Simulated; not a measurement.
# Optical response of KZnF₃

KZnF₃, cubic, space group Pm3̄m (No. 221); a = 4.050 Å. The run used r²SCAN, for independent particles, on a mesh of 8 × 8 × 8 k-points with the bands interpolated in between, with Gaussian lines of 0.17 eV full width.

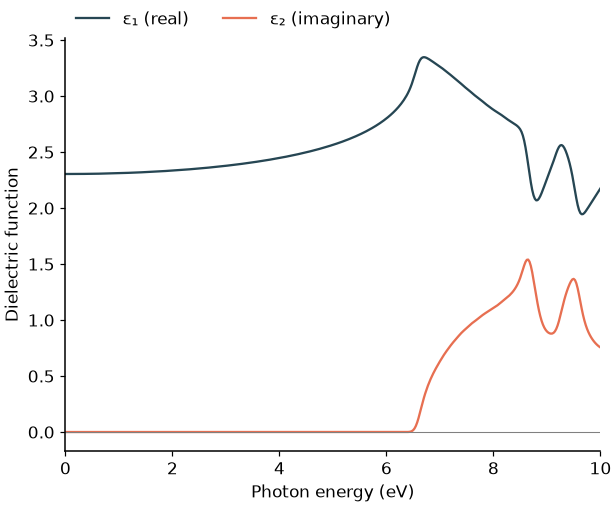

With the ions held still, the dielectric constant at zero frequency is 2.30; its root, 1.52, is the refractive index between the lattice vibrations and the gap. ε₂ is largest at 8.7 eV, where it reaches 1.54, with a further clear peak at 9.5 eV. ε₁ stays positive throughout the range shown. The smallest vertical gap is 6.59 eV.

No excitons are included, and in a crystal with so wide a gap they dominate the measured onset. Local fields are left out too. The smallest gap of all, 4.63 eV, is indirect; the weak absorption that sets in there needs phonons and is missing here. r²SCAN as a rule gives too small gaps, so direct absorption probably starts at a higher energy in the real crystal.

Unless a measurement is named, the values are calculated.

Run time: 43 s on 4 threads of Intel Xeon at 2.50GHz (Skylake/Cascade Lake), shared host (SCF, optical response and bands, r2SCAN, KZnF3, 5 atoms, k-mesh 6×6×6, cutoff 500 eV, dense mesh 8×8×8).
